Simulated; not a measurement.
## Cs_Sr (+1) in a 54-atom cell of SrO (Fm-3m)

One charge state (+1) of a substitutional impurity in SrO (Fm-3m), run in a cell of 54 host atoms with 1 Sr taken out and 1 Cs put in.

Program: an electronic-structure code. Level of theory: plane-wave PAW DFT, r2SCAN; relaxation and single points of a defect supercell at fixed charge in a uniform background. Results are calculated unless marked as measured.

## 1. The starting structure

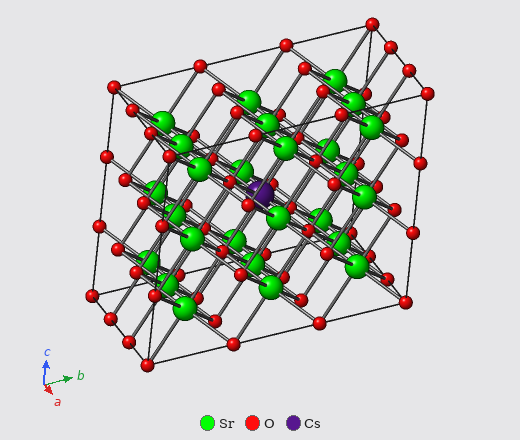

Start, viewed slightly off an axis; strontium green, oxygen red, caesium purple. Bonds to atoms that aren't drawn are left out. Some periodic images of atoms are drawn too.

The cell holds 54 atoms: 26 Sr, 27 O and 1 Cs. Its edges and angles: a = 10.947 Å, b = 10.947 Å, c = 10.947 Å, α = 60.0°, β = 60.0°, γ = 60.0°. It derives from SrO (space group Fm-3m). Nearest the centre at fractional (0.500, 0.500, 0.500): Cs27 at 0.00 Å, O30 at 2.58 Å, O36 at 2.58 Å, O52 at 2.58 Å, O48 at 2.58 Å, O46 at 2.58 Å, O34 at 2.58 Å, Sr11 at 3.65 Å. The cell carries charge +1.

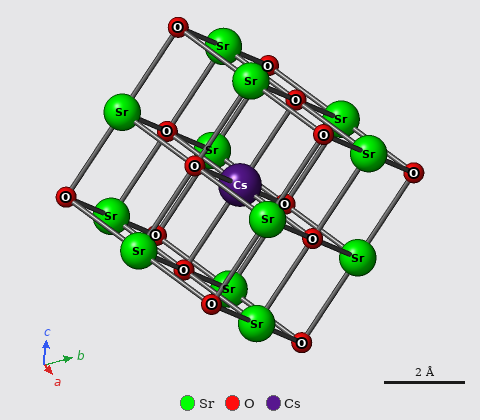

The atoms within 5 Å of the centre.

The host's dielectric constants go in as inputs: 3.86 for the electrons alone, 21.43 with the ions, computed on the host (DFPT, PBEsol, on the r2SCAN cell), and a cell off the functional's own equilibrium shifts the ionic part.

The cell's shortest repeat is 10.9 Å.

The run is spin-polarised, with the moment locked to 2 μB.

## 2. Relaxing the atoms, r2SCAN

Each atom starts 0.05 Å or so off its site in a random direction: a symmetric start keeps its symmetry, and would miss off-centre moves and Jahn–Teller distortions. Forces are taken at one point at (¼, ¼, ¼). The cell holds 1 electron fewer than the neutral one, with a uniform background that keeps it neutral on the whole. The moment is locked at 2 μB to get this spin state; other moments, where tried, are runs of their own.

Input file qp1_M2.relax/input.yaml:

```yaml
crystal:
  lattice:
    - [0.0, 7.74040792, 7.74040792]
    - [7.74040792, 0.0, 7.74040792]
    - [7.74040792, 7.74040792, 0.0]
  atoms:
    - { symbol: Sr, position: [0.16666667, 0.16666667, 0.16666667] }
    - { symbol: O, position: [0.0, 0.0, 0.0] }
    - { symbol: Sr, position: [0.16666667, 0.16666667, 0.5] }
    - { symbol: O, position: [0.0, 0.0, 0.33333333] }
    - { symbol: Sr, position: [0.16666667, 0.16666667, 0.83333333] }
    - { symbol: O, position: [0.0, 0.0, 0.66666667] }
    - { symbol: Sr, position: [0.16666667, 0.5, 0.16666667] }
    - { symbol: O, position: [0.0, 0.33333333, 0.0] }
    - { symbol: Sr, position: [0.16666667, 0.5, 0.5] }
    - { symbol: O, position: [0.0, 0.33333333, 0.33333333] }
    - { symbol: Sr, position: [0.16666667, 0.5, 0.83333333] }
    - { symbol: O, position: [0.0, 0.33333333, 0.66666667] }
    - { symbol: Sr, position: [0.16666667, 0.83333333, 0.16666667] }
    - { symbol: O, position: [0.0, 0.66666667, 0.0] }
    - { symbol: Sr, position: [0.16666667, 0.83333333, 0.5] }
    - { symbol: O, position: [0.0, 0.66666667, 0.33333333] }
    - { symbol: Sr, position: [0.16666667, 0.83333333, 0.83333333] }
    - { symbol: O, position: [0.0, 0.66666667, 0.66666667] }
    - { symbol: Sr, position: [0.5, 0.16666667, 0.16666667] }
    - { symbol: O, position: [0.33333333, 0.0, 0.0] }
    - { symbol: Sr, position: [0.5, 0.16666667, 0.5] }
    - { symbol: O, position: [0.33333333, 0.0, 0.33333333] }
    - { symbol: Sr, position: [0.5, 0.16666667, 0.83333333] }
    - { symbol: O, position: [0.33333333, 0.0, 0.66666667] }
    - { symbol: Sr, position: [0.5, 0.5, 0.16666667] }
    - { symbol: O, position: [0.33333333, 0.33333333, 0.0] }
    - { symbol: Cs, position: [0.5, 0.5, 0.5] }
    - { symbol: O, position: [0.33333333, 0.33333333, 0.33333333] }
    - { symbol: Sr, position: [0.5, 0.5, 0.83333333] }
    - { symbol: O, position: [0.33333333, 0.33333333, 0.66666667] }
    - { symbol: Sr, position: [0.5, 0.83333333, 0.16666667] }
    - { symbol: O, position: [0.33333333, 0.66666667, 0.0] }
    - { symbol: Sr, position: [0.5, 0.83333333, 0.5] }
    - { symbol: O, position: [0.33333333, 0.66666667, 0.33333333] }
    - { symbol: Sr, position: [0.5, 0.83333333, 0.83333333] }
    - { symbol: O, position: [0.33333333, 0.66666667, 0.66666667] }
    - { symbol: Sr, position: [0.83333333, 0.16666667, 0.16666667] }
    - { symbol: O, position: [0.66666667, 0.0, 0.0] }
    - { symbol: Sr, position: [0.83333333, 0.16666667, 0.5] }
    - { symbol: O, position: [0.66666667, 0.0, 0.33333333] }
    - { symbol: Sr, position: [0.83333333, 0.16666667, 0.83333333] }
    - { symbol: O, position: [0.66666667, 0.0, 0.66666667] }
    - { symbol: Sr, position: [0.83333333, 0.5, 0.16666667] }
    - { symbol: O, position: [0.66666667, 0.33333333, 0.0] }
    - { symbol: Sr, position: [0.83333333, 0.5, 0.5] }
    - { symbol: O, position: [0.66666667, 0.33333333, 0.33333333] }
    - { symbol: Sr, position: [0.83333333, 0.5, 0.83333333] }
    - { symbol: O, position: [0.66666667, 0.33333333, 0.66666667] }
    - { symbol: Sr, position: [0.83333333, 0.83333333, 0.16666667] }
    - { symbol: O, position: [0.66666667, 0.66666667, 0.0] }
    - { symbol: Sr, position: [0.83333333, 0.83333333, 0.5] }
    - { symbol: O, position: [0.66666667, 0.66666667, 0.33333333] }
    - { symbol: Sr, position: [0.83333333, 0.83333333, 0.83333333] }
    - { symbol: O, position: [0.66666667, 0.66666667, 0.66666667] }
  host:
    repeats: [3, 3, 3]
    atoms:
      - { symbol: Sr, position: [0.5, 0.5, 0.5] }
      - { symbol: O, position: [0.0, 0.0, 0.0] }
total_charge: 1
basis:
  ecutwfc: 500
  xc_grid: 2
hamiltonian:
  xc: r2scan
  pseudopotentials: { kind: paw, paw: { folder: soft_1 } }
kpoints:
  mp_grid: { grid: [1, 1, 1], shift: [0.25, 0.25, 0.25] }
magnetization:
  spin_polarized: true
  initial_magnetization: 2
  spin_locking: { lock_magnetization: hard }
scf:
  occupations: { method: fixed }
  max_iter: 60
output:
  forces: true
  charged_corrections:
    epsilon: 3.86
    static_epsilon: 21.43
    defect_position: [0.5, 0.5, 0.5]
relax:
  f_tol: 0.02
  max_steps: 80
  random_displacement: { amplitude: 0.05, seed: 7614 }
checkpoint:
  write: "../qp1_M2.relax.run"
  compress: false
  write_wavefunctions: true
  write_every: 100000
```

On the command line:

```console
$ dft run input.yaml --threads 4 --pin off --max-ram 15073MiB --backend cpu --events-out ev --progress --plain --runs-dir out
```

Numbers of over 12 decimals in the logs are rounded to 6 here.

Log:

```text
[... repeated set-up lines and file paths are left out, and long positions are rounded to six places ...]
Warning: This run holds its total moment fixed (magnetization.spin_locking.lock_magnetization: hard) and mixes its density by anderson or broyden (scf.mixing.algorithm, typed or taken by auto). [...]
Engine: dft, aarch64-unknown-linux-gnu
Pseudopotentials: kind: paw
Pseudopotential: Sr, paw, valence charge 10, recommended cutoff 500 eV (meta_gga), soft_1/Sr.paw
Pseudopotential: O, paw, valence charge 6, recommended cutoff 500 eV (meta_gga), soft_1/O.paw
Pseudopotential: Cs, paw, valence charge 9, recommended cutoff 500 eV (meta_gga), soft_1/Cs.paw
Functional definition: r2SCAN
  parameter k0 = 0.174
  parameter k1 = 0.065
  parameter a1 = 4.9479
  exchange = r2scan_x(k0 = k0, k1 = k1, a1 = a1)
  correlation = r2scan_c
Crystal: 54 atoms, lattice volume = 927.516 Å³
Basis set: ecut = 500 eV, 23505 PW (Γ), exchange–correlation on 160×160×160 points (8 copies of the dense FFT grid, shifted against one another)
Bands: 270, of which v1, the nominal top of the filled ones, is band 215 counted from 1 (214 counted from 0)
Symmetry: 1 space group operations
k-points: 1
Non-local potential: Sr, projectors of the file, l = 0: 3, l = 1: 2, l = 2: 2
Non-local potential: O, projectors of the file, l = 0: 2, l = 1: 2, l = 2: 1
Non-local potential: Cs, projectors of the file, l = 0: 3, l = 1: 2, l = 2: 2, l = 3: 2
PAW form: soft (Blöchl's): semilocal exchange-correlation on the pseudo side does not see the compensation charge
PAW frozen core: Sr, regenerated for the run's functional (the file was generated under x = pbe(κ = 0.804, μ = 0.219515), c = pbe(β = 0.066725))
PAW frozen core: O, regenerated for the run's functional (the file was generated under x = pbe(κ = 0.804, μ = 0.219515), c = pbe(β = 0.066725))
PAW frozen core: Cs, regenerated for the run's functional (the file was generated under x = pbe(κ = 0.804, μ = 0.219515), c = pbe(β = 0.066725))
PAW one-centre angular grid: Sr, 302 points (default); XC on 160 Gauss nodes
PAW one-centre angular grid: O, 302 points (default); XC on 160 Gauss nodes
PAW one-centre angular grid: Cs, 302 points (default); XC on 160 Gauss nodes
Initial density: superposition of atomic densities (chi_scale 0.1, normalization cell, long waves kept (reshape's long-wave potential 0.02 eV rms))
Starting moments: Σ|m| = 2 μB on 54 of 54 sites
Initial wavefunctions: pseudopotential atomic-orbital guess
Functional: x = r2scan, c = r2scan; τ floored in thin density (d = 2e-4 eV/Å³)
SCF iter   1: F=—  HF=-113562.768713 eV  |F-HF|=—  |Δ(HF+E_count)|=         —  Δρ=3.95e-2 (↑3.45e-2 ↓3.95e-2)  dr2=3.98e1  dr2_τ=4.94e-1  dr2_m=6.00e-1  M=2.000 μB ∫|m|=2.184 μB  β_m=1.20  ethr=3.10e-3  ⟨swp⟩=18.0  Hψ=4130  notcnv=0  defer=104
preconditioner: auto → Resta (q_TF=auto, 2.400 Å⁻¹)  ε∞=3.2  [insulator: Δε(μ)=0.023 eV  Ē_g=16.053 eV  n_scr=180 (ndim 8)  ℏωp=23.7 eV  f_vac=0.000  ε∞_Penn≈3.2]
spin=Collinear: Resta preconditioning applied to the charge; magnetization (m = ρ↑ − ρ↓) channel mixes plain (no charge-response kernel on spin).
SCF iter   2: F=—  HF=-113560.814506 eV  |F-HF|=—  |Δ(HF+E_count)|=    1.95e0  Δρ=2.13e-2 (↑1.63e-2 ↓2.13e-2)  dr2=1.20e1  dr2_τ=2.13e-1  dr2_m=4.86e-1  M=2.000 μB ∫|m|=2.372 μB  β_m=1.20  ethr=3.10e-3  ⟨swp⟩=3.5  Hψ=858  notcnv=0  defer=105  κ⁻¹=1.0e0(r=1)
SCF iter   3: F=—  HF=-113561.102149 eV  |F-HF|=—  |Δ(HF+E_count)|=   2.88e-1  Δρ=1.16e-2 (↑1.16e-2 ↓1.16e-2)  dr2=5.69e0  dr2_τ=4.62e-2  dr2_m=1.15e-2  M=2.000 μB ∫|m|=2.358 μB  β_m=1.20  ethr=2.80e-3  ⟨swp⟩=2.0  Hψ=702  notcnv=0  defer=105  κ⁻¹=1.1e-1(r=2)
SCF iter   4: F=—  HF=-113562.373201 eV  |F-HF|=—  |Δ(HF+E_count)|=    1.27e0  Δρ=1.88e-2 (↑6.65e-3 ↓1.88e-2)  dr2=5.72e0  dr2_τ=9.14e-2  dr2_m=6.37e-1  M=2.000 μB ∫|m|=2.519 μB  β_m=1.20  ethr=1.32e-3  ⟨swp⟩=3.5  Hψ=603  notcnv=0  defer=105  κ⁻¹=2.3e-2(r=3)
SCF iter   5: F=—  HF=-113562.297125 eV  |F-HF|=—  |Δ(HF+E_count)|=   7.61e-2  Δρ=1.34e-2 (↑6.11e-3 ↓1.34e-2)  dr2=3.70e0  dr2_τ=4.00e-2  dr2_m=2.63e-1  M=2.000 μB ∫|m|=2.435 μB  β_m=1.20  ethr=1.32e-3  ⟨swp⟩=2.0  Hψ=511  notcnv=0  defer=105  κ⁻¹=3.9e-3(r=4)
SCF iter   6: F=—  HF=-113562.735111 eV  |F-HF|=—  |Δ(HF+E_count)|=   4.38e-1  Δρ=1.93e-2 (↑3.46e-3 ↓1.93e-2)  dr2=4.87e0  dr2_τ=8.81e-2  dr2_m=7.59e-1  M=2.000 μB ∫|m|=2.482 μB  β_m=1.20  ethr=8.61e-4  ⟨swp⟩=5.0  Hψ=812  notcnv=0  defer=105  κ⁻¹=2.2e-3(r=5)
SCF iter   7: F=—  HF=-113562.708174 eV  |F-HF|=—  |Δ(HF+E_count)|=   2.69e-2  Δρ=1.72e-2 (↑3.36e-3 ↓1.72e-2)  dr2=4.13e0  dr2_τ=6.50e-2  dr2_m=5.74e-1  M=2.000 μB ∫|m|=2.451 μB  β_m=1.20  ethr=8.61e-4  ⟨swp⟩=1.5  Hψ=577  notcnv=0  defer=105  κ⁻¹=6.6e-4(r=6)
SCF iter   8: F=—  HF=-113562.697473 eV  |F-HF|=—  |Δ(HF+E_count)|=   1.07e-2  Δρ=1.76e-2 (↑2.53e-3 ↓1.76e-2)  dr2=3.67e0  dr2_τ=7.53e-2  dr2_m=6.62e-1  M=2.000 μB ∫|m|=2.440 μB  β_m=1.20  ethr=8.61e-4  ⟨swp⟩=3.5  Hψ=721  notcnv=0  defer=105  κ⁻¹=3.7e-4(r=7)
SCF iter   9: F=—  HF=-113562.580314 eV  |F-HF|=—  |Δ(HF+E_count)|=   1.17e-1  Δρ=1.17e-2 (↑1.54e-3 ↓1.17e-2)  dr2=1.80e0  dr2_τ=3.05e-2  dr2_m=2.83e-1  M=2.000 μB ∫|m|=2.388 μB  β_m=1.20  ethr=8.53e-4  ⟨swp⟩=2.0  Hψ=680  notcnv=0  defer=105  κ⁻¹=3.3e-4(r=8)
SCF iter  10: F=—  HF=-113562.579906 eV  |F-HF|=—  |Δ(HF+E_count)|=   4.08e-4  Δρ=1.38e-2 (↑1.26e-3 ↓1.38e-2)  dr2=2.44e0  dr2_τ=3.90e-2  dr2_m=4.02e-1  M=2.000 μB ∫|m|=2.425 μB  β_m=1.20  ethr=4.20e-4  ⟨swp⟩=4.0  Hψ=673  notcnv=0  defer=106  κ⁻¹=4.3e-4(r=8)
SCF iter  11: F=—  HF=-113562.587781 eV  |F-HF|=—  |Δ(HF+E_count)|=   7.88e-3  Δρ=1.20e-2 (↑1.03e-3 ↓1.20e-2)  dr2=1.78e0  dr2_τ=3.00e-2  dr2_m=3.14e-1  M=2.000 μB ∫|m|=2.396 μB  β_m=1.20  ethr=4.20e-4  ⟨swp⟩=1.5  Hψ=442  notcnv=0  defer=105  κ⁻¹=3.3e-4(r=8)
SCF iter  12: F=—  HF=-113562.559866 eV  |F-HF|=—  |Δ(HF+E_count)|=   2.79e-2  Δρ=9.45e-3 (↑7.25e-4 ↓9.45e-3)  dr2=1.17e0  dr2_τ=1.93e-2  dr2_m=1.86e-1  M=2.000 μB ∫|m|=2.365 μB  β_m=1.20  ethr=4.13e-4  ⟨swp⟩=1.5  Hψ=509  notcnv=0  defer=105  κ⁻¹=3.7e-4(r=8)
SCF iter  13: F=—  HF=-113562.567811 eV  |F-HF|=—  |Δ(HF+E_count)|=   7.94e-3  Δρ=7.20e-3 (↑6.33e-4 ↓7.20e-3)  dr2=6.42e-1  dr2_τ=1.07e-2  dr2_m=1.10e-1  M=2.000 μB ∫|m|=2.318 μB  β_m=1.20  ethr=2.71e-4  ⟨swp⟩=1.5  Hψ=441  notcnv=0  defer=105  κ⁻¹=3.5e-4(r=8)
SCF iter  14: F=—  HF=-113562.569120 eV  |F-HF|=—  |Δ(HF+E_count)|=   1.31e-3  Δρ=6.27e-3 (↑5.13e-4 ↓6.27e-3)  dr2=5.04e-1  dr2_τ=8.03e-3  dr2_m=7.98e-2  M=2.000 μB ∫|m|=2.317 μB  β_m=1.20  ethr=1.49e-4  ⟨swp⟩=1.0  Hψ=440  notcnv=0  defer=106  κ⁻¹=9.5e-5(r=8)
[...]
SCF iter  17: F=—  HF=-113563.784892 eV  |F-HF|=—  |Δ(HF+E_count)|=   3.01e-9  Δρ=2.60e-6 (↑2.96e-7 ↓2.60e-6)  dr2=8.55e-8  dr2_τ=1.47e-9  dr2_m=1.48e-8  M=2.000 μB ∫|m|=2.356 μB  β_m=1.20  ethr=2.33e-11  ⟨swp⟩=2.0  Hψ=1366  notcnv=0  κ⁻¹=1.8e-6(r=8)
SCF iter  18: F=—  HF=-113563.784892 eV  |F-HF|=—  |Δ(HF+E_count)|=   2.71e-9  Δρ=4.26e-6 (↑1.89e-7 ↓4.26e-6)  dr2=2.48e-7  dr2_τ=3.88e-9  dr2_m=3.71e-8  M=2.000 μB ∫|m|=2.356 μB  β_m=1.20  ethr=1.99e-11  ⟨swp⟩=2.0  Hψ=926  notcnv=0  κ⁻¹=2.7e-6(r=8)
SCF iter  19: F=—  HF=-113563.784892 eV  |F-HF|=—  |Δ(HF+E_count)|=   1.96e-9  Δρ=2.27e-6 (↑1.57e-7 ↓2.27e-6)  dr2=7.16e-8  dr2_τ=1.11e-9  dr2_m=1.04e-8  M=2.000 μB ∫|m|=2.356 μB  β_m=1.20  ethr=1.99e-11  ⟨swp⟩=1.0  Hψ=990  notcnv=0  κ⁻¹=1.2e-6(r=8)
SCF iter  20: F=-113563.784892 eV  HF=-113563.784892 eV  |F-HF|=1.25e-8  |Δ(HF+E_count)|=  4.22e-10  Δρ=1.07e-6 (↑8.41e-8 ↓1.07e-6)  dr2=1.66e-8  dr2_τ=2.48e-10  dr2_m=2.22e-9  M=2.000 μB ∫|m|=2.356 μB  ethr=1.67e-11  ⟨swp⟩=2.0  Hψ=909  notcnv=0
SCF 7 converged in 20 iterations: F = -113563.784892 eV  dr2 = 1.66e-8
relax step   7: F+E_penalty+E_count = -113563.78489223 eV  Δ(F+E_penalty+E_count) = -6.210e-4 eV  max|allowed force component| = 8.495e-3 eV/Å  Δτ_max = 0.0062 Å  (20 SCF iters, accepted)
NSCF: frozen V_eff on 1 k-points
the search or the solves at the SCF's close seem to have found levels that the self-consistency loop had missed (the run counts 1). By its estimate they hold under 1e-12 electrons; where the run keeps them, the occupations were computed again with them
iter 1 solved again at ethr=4.03e-12 eV; its pass at ethr=3.10e-3 eV (dr2=1.73e-8 eV) is discarded
SCF iter   1: F=—  HF=-113563.784892 eV  |F-HF|=—  |Δ(HF+E_count)|=         —  Δρ=1.07e-6 (↑8.28e-8 ↓1.07e-6)  dr2=1.66e-8  dr2_τ=2.48e-10  dr2_m=2.22e-9  M=2.000 μB ∫|m|=2.356 μB  β_m=1.20  ethr=4.03e-12  ⟨swp⟩=2.0  Hψ=1686  notcnv=0
SCF iter   2: F=—  HF=-113563.784892 eV  |F-HF|=—  |Δ(HF+E_count)|=   1.16e-9  Δρ=1.93e-6 (↑3.06e-7 ↓1.93e-6)  dr2=3.61e-8  dr2_τ=1.12e-9  dr2_m=9.75e-9  M=2.000 μB ∫|m|=2.356 μB  β_m=1.20  ethr=3.85e-12  ⟨swp⟩=3.0  Hψ=1065  notcnv=0  κ⁻¹=1.0e0(r=1)
SCF iter   3: F=—  HF=-113563.784892 eV  |F-HF|=—  |Δ(HF+E_count)|=   1.63e-9  Δρ=2.30e-6 (↑8.61e-8 ↓2.30e-6)  dr2=6.91e-8  dr2_τ=1.15e-9  dr2_m=1.13e-8  M=2.000 μB ∫|m|=2.356 μB  β_m=1.20  ethr=3.85e-12  ⟨swp⟩=2.5  Hψ=972  notcnv=0  κ⁻¹=3.3e-2(r=2)
SCF iter   4: F=-113563.784892 eV  HF=-113563.784892 eV  |F-HF|=0.00e0  |Δ(HF+E_count)|=  6.55e-10  Δρ=5.94e-8 (↑4.16e-8 ↓5.94e-8)  dr2=7.15e-11  dr2_τ=9.15e-13  dr2_m=3.65e-12  M=2.000 μB ∫|m|=2.356 μB  ethr=3.85e-12  ⟨swp⟩=2.5  Hψ=959  notcnv=0
SCF 8 converged in 4 iterations: F = -113563.784892 eV  dr2 = 7.15e-11
NSCF: frozen V_eff on 1 k-points
the band table was solved once a step of the walk had ended and its energy, with any forces and stress, was formed, with the checks that follow a solve (1924 applications of the Hamiltonian). They found nothing against the state; [...]
SCF converged after 4 iterations
Stability not checked: this state was not tested for a lower state beside it, because the mixer in use, unlike msr1, does not test its closes by its own steps (another_mixer; see scf.mixing.algorithm and scf.lower_state_search)
Magnetization: 2.0000 μB (216.0000 up, 214.0000 down)
Absolute magnetization: 2.3527 μB (∫|ρ↑−ρ↓|, with the PAW one-centre terms)
Spin contamination: 0.0153 ħ² per cell (⟨S²⟩ above its minimum at these occupations)
Per-site moments (μB) at R_I (Å): [(-6.674211291606026e-5, 1.064281), (0.156457, 1.053996), (-5.6349615549790906e-5, 1.063796), [... 51 left out ...]
Free energy (F): -113563.784892 eV
Harris-Foulkes:  -113563.784892 eV  (|F-HF|=0.00e0)
Internal energy: -113563.784892 eV  (E = F + TS)
E sigma→0 (E₀):  -113563.784892 eV
Fermi energy:    7.730283 (↑ 7.521406, ↓ 7.730283) eV
--- Per-component energies (eV) ---
  E_band       = -1836.217310
  E_kinetic    = 10850.988537
  E_local      = -23565.578603  (includes V_loc(G=0)·N_el)
  E_nonlocal   = 7464.227614
  E_hartree    = 6370.442202
  E_xc         = -6422.578989
  E_vxc        = -7414.017385  (∫ρ·V_xc dr)
  E_paw        = -80033.109600  (= ΣΔE_a)
  E_vpaw       = -2336.868878  (= ΣTr[D̂ρ^β])
  E_aug_tail   = 0.007311  (compensation charges beyond the density's cutoff)
  E_vtau       = 424.139695  (kinetic-family band-sum trace: ∫τ·v_τ [+ j·A + Jᵃ·Aᵃ] dr)
  E_ewald      = -28223.573893
  E_core_change = -4.609471  (= ΣΔE_core)
  E_smearing   = -0.000000  (= −TS)
  E_closure    = -0.000000  (closes the sum)
  E_deformation_potential = 18.672093  (in the stress; not in F)
  Σ components = -113563.784892   (vs F -113563.784892, Δ=0.00e0)
--- Forces (eV/Å), atoms counted from 1 ---
  atom   1  Sr    -0.00085246    -0.00028002     0.00022773
  atom   2  O      0.00149877    -0.00106290     0.00161533
  [... 6 atoms left out ...]
  atom   9  Sr     0.00059483    -0.00119046     0.00060171
  [... 1 atom left out ...]
  atom  11  Sr     0.00257221    -0.00017932     0.00265794
  [... 3 atoms left out ...]
  atom  15  Sr     0.00063698     0.00351248     0.00075310
  [... 11 atoms left out ...]
  atom  27  Cs    -0.00145520    -0.00108314    -0.00011232
  [... 2 atoms left out ...]
  atom  30  O      0.00044944     0.00850566    -0.00019391
  [... 3 atoms left out ...]
  atom  34  O      0.00271320     0.00028012     0.00754687
  [... 1 atom left out ...]
  atom  36  O      0.00280619    -0.00232804     0.00085484
  [... 9 atoms left out ...]
  atom  46  O     -0.00076576     0.00301424    -0.00090837
  [... 1 atom left out ...]
  atom  48  O     -0.00302706     0.00086642    -0.00798891
  [... 3 atoms left out ...]
  atom  52  O      0.00114749    -0.00711816     0.00296601
  [... 2 atoms left out ...]
  max |Σ_I F_I| component: 7.28e-4 eV/Å
--- Charged-cell corrections in eV (Makov–Payne, q = +1.000 e, ε = 21.430) ---
  F (periodic)     = -113563.784892  (uncorrected; the corrections below are reported, never added to it)
  E_corr1          = +0.099502  (monopole, q²α_M/2εL)
  F Makov-Payne    = -113563.685390  (F + E_corr1; no measured alignment; for a localised charge, not one spread in a band: unchecked)
  no potential alignment in this run, which stands beside a crystal: run the host's input off dft write-host-input, and read the two finished runs by dft place-levels (neither reads a slab, a wire or a sheet, whose cell leaves a vacuum)
--- Band table (eV) ---
  k-point 0 ↑: bands = ["-25.7474", "-25.7020", "-25.6911", "-25.6890", [... 262 left out ...] "15.6627", "15.6968", "15.6971", "15.7486"]
  k-point 0 ↓: bands = ["-25.7488", "-25.7041", "-25.6938", "-25.6916", [... 262 left out ...] "15.6798", "15.7195", "15.7198", "15.7688"]
--- Relaxed structure (7 steps of the walk, 6 accepted, 0 SCFs on fresh bases) ---
  F+E_penalty+E_count = -113563.78489223 eV   max|allowed force component| = 8.495e-3 eV/Å
  atoms:
    - { symbol: Sr, position: [0.167346, 0.166557, 0.166352] }
    - { symbol: O, position: [0.000843, -5.738561743922406e-6, -0.000136] }
    [... 6 atoms left out ...]
    - { symbol: Sr, position: [0.164342, 0.500206, 0.500004] }
    [... 1 atom left out ...]
    - { symbol: Sr, position: [0.163937, 0.499974, 0.836724] }
    [... 3 atoms left out ...]
    - { symbol: Sr, position: [0.163898, 0.836950, 0.499780] }
    [... 11 atoms left out ...]
    - { symbol: Cs, position: [0.500870, 0.500100, 0.499876] }
    [... 2 atoms left out ...]
    - { symbol: O, position: [0.322692, 0.322136, 0.678967] }
    [... 3 atoms left out ...]
    - { symbol: O, position: [0.322730, 0.679167, 0.321854] }
    [... 1 atom left out ...]
    - { symbol: O, position: [0.321710, 0.677944, 0.677838] }
    [... 9 atoms left out ...]
    - { symbol: O, position: [0.679983, 0.322186, 0.321839] }
    [... 1 atom left out ...]
    - { symbol: O, position: [0.679007, 0.320928, 0.677839] }
    [... 3 atoms left out ...]
    - { symbol: O, position: [0.679022, 0.677952, 0.320671] }
    [... 2 atoms left out ...]
```

The job ended after 7.6 min (4 threads of Arm Neoverse V2, shared host; peak memory 3.9 GiB; 30 min of CPU time).

(Continued in part 2 of 2.)

[Logs are printed without paths, hosts, clocks, repeated set-up lines and the standing remarks that a program may print on its own settings, such as how far it seeks lower states.]

[Hosts, paths, dates, database ids (printed as entryN), source tags and the programs' standing remarks are cut or masked in the printed files.]

[A defect's name tells the site on which it was built; relaxed atoms can leave that site.]

[For some hosts the program warned that the k-mesh of the response run may be too coarse for force constants and the static dielectric constant; such warnings are not shown here.]
